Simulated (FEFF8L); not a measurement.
# ErBi: extended fine structure at the Bi L₃ edge

ErBi in the cubic space group Fm3̄m; a = 6.186 Å. The EXAFS of the Bi atoms was computed with FEFF from the structure: scattering paths within 6.4 Å, amplitude factor 0.9. Left: the oscillations, weighted by k². Right: the size of their Fourier transform over k from 3 to 14.5 1/Å. Ticks at the foot mark the neighbours' distances.

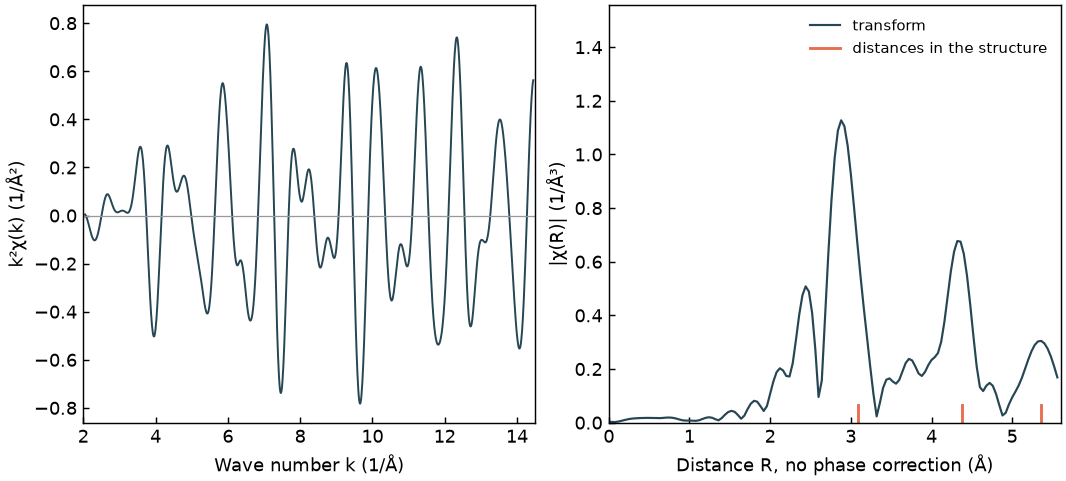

The nearest neighbours are six Er at 3.09 Å, 12 Bi at 4.37 Å and eight Er at 5.36 Å. The transform's peaks needn't stand at these distances: no phase correction is made, shells interfere, scattering over several neighbours adds peaks of its own, and a heavy neighbour alone can give two peaks. The highest peak lies at 2.89 Å. The damping is that of 77 K in a Debye model with an assumed Debye temperature of 120 K. One Debye temperature serves for all pairs, so stiff bonds are damped too much and soft ones too little.

The run (FEFF8L, EXAFS paths, ErBi, core hole full) took 4.9 s on 1 thread of Arm Neoverse V2, shared host.
